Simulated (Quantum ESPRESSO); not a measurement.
# AgBr: phonon dispersion

AgBr in the cubic space group Fm3̄m, a = 5.584 Å. The phonons were computed with LDA in Quantum ESPRESSO by linear response on a 4 × 4 × 4 mesh of wavevectors (a plane-wave cutoff of 544 eV and 12 × 12 × 12 k-points), at the computed lattice constants.

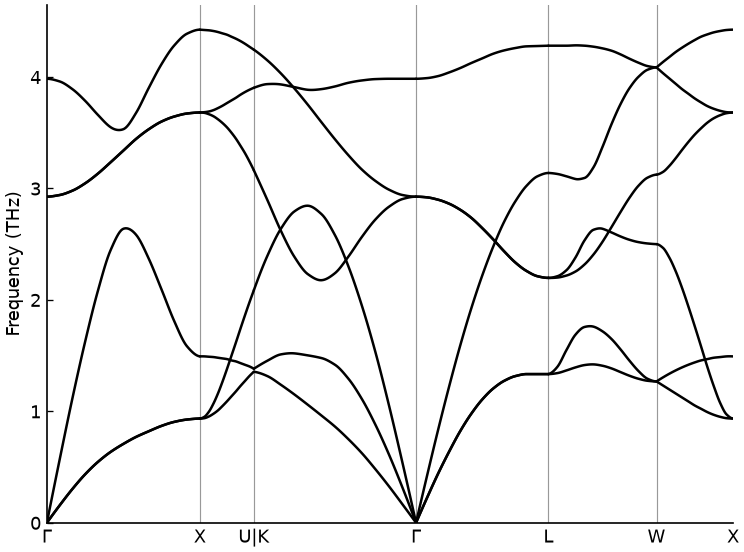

With two atoms in the primitive cell there are six branches, three of them acoustic. The top of the dispersion is 4.42 THz, reached at X. The slopes of the acoustic branches next to Γ give speeds of sound towards X of 1.0 km/s for the two transverse waves and 3.8 km/s for the longitudinal one. Along Γ–X, for example, the two lowest branches coincide: they are the transverse acoustic pair, which reaches 0.94 THz at X.

Wall times in the study that this comes from, which may hold more runs than are used here (LDA, AgBr, 2 atoms, k-mesh 12×12×12, cutoff 40 Ry), on shared hosts:

| program | run | q-mesh | hardware | wall time |
| --- | --- | --- | --- | --- |
| Quantum ESPRESSO's pw.x | SCF | – | 4 MPI ranks of Intel Xeon 6975P-C (Granite Rapids) | 4.3 s |
| Quantum ESPRESSO's ph.x | phonons by linear response | 4×4×4 | 4 MPI ranks of Intel Xeon 6975P-C (Granite Rapids) | 22 min |
| Quantum ESPRESSO's matdyn.x | phonon dispersion | 4×4×4 | 1 thread of Intel Xeon 6975P-C (Granite Rapids) | 0.65 s |

Each time is that of one step. Some steps read the files of earlier runs, which need not all be listed here.

[This study's Quantum ESPRESSO runs used version 7.5.]
